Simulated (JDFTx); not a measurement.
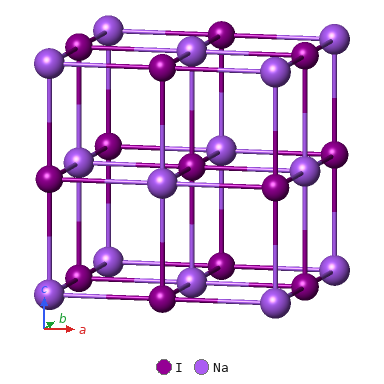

System: NaI, space group Fm-3m (No. 225). The picture shows the conventional cell.

The given structure:
```
I Na
1.0
     0.00000    3.23640    3.23640
     3.23640    0.00000    3.23640
     3.23640    3.23640    0.00000
I Na
1 1
Direct
  0.50000 0.50000 0.50000
  0.00000 0.00000 0.00000
```

Calculation (JDFTx 1.7.0 (patched build)): plane-wave DFT, no spin polarisation; energies at scaled volumes of the given cell, shape and fractions fixed, counted from the fit's minimum, third-order Birch-Murnaghan fit. Level: PBEsol.

```json
{"setting": "k mesh", "value": "7×7×7"}
{"setting": "occupations", "value": "Fermi–Dirac"}
{"setting": "smearing width", "value": "0.05 eV"}
{"setting": "potentials", "value": "PseudoDojo SR PBEsol 0.4.1 standard"}
{"setting": "wave cutoff", "value": "1197 eV"}
{"setting": "density cutoff", "value": "9578 eV"}
```

Predict the energy against volume. The volume takes the values 31.86, 32.54, 33.22, 33.90, 34.58, 35.25, 35.93 Å³/atom.

A third-order Birch–Murnaghan fit gives V0 = 32.80 Å³/atom, B0 = 17.2 GPa and B′ = 5.0. The energy is 1.53 meV/atom at volume 31.86 Å³/atom and 13.38 meV/atom at 35.93 Å³/atom; the lowest computed point is at volume 32.54 Å³/atom (0.12 meV/atom), and no other minimum shows.

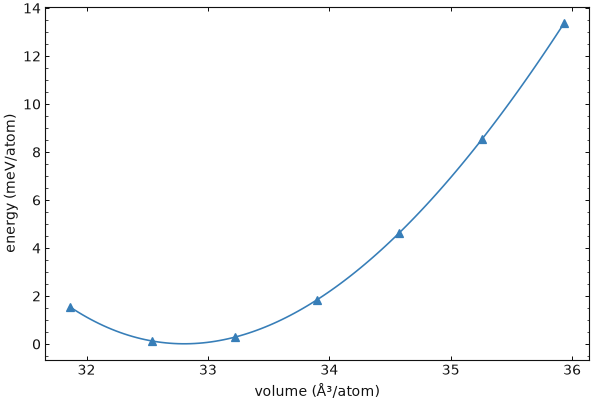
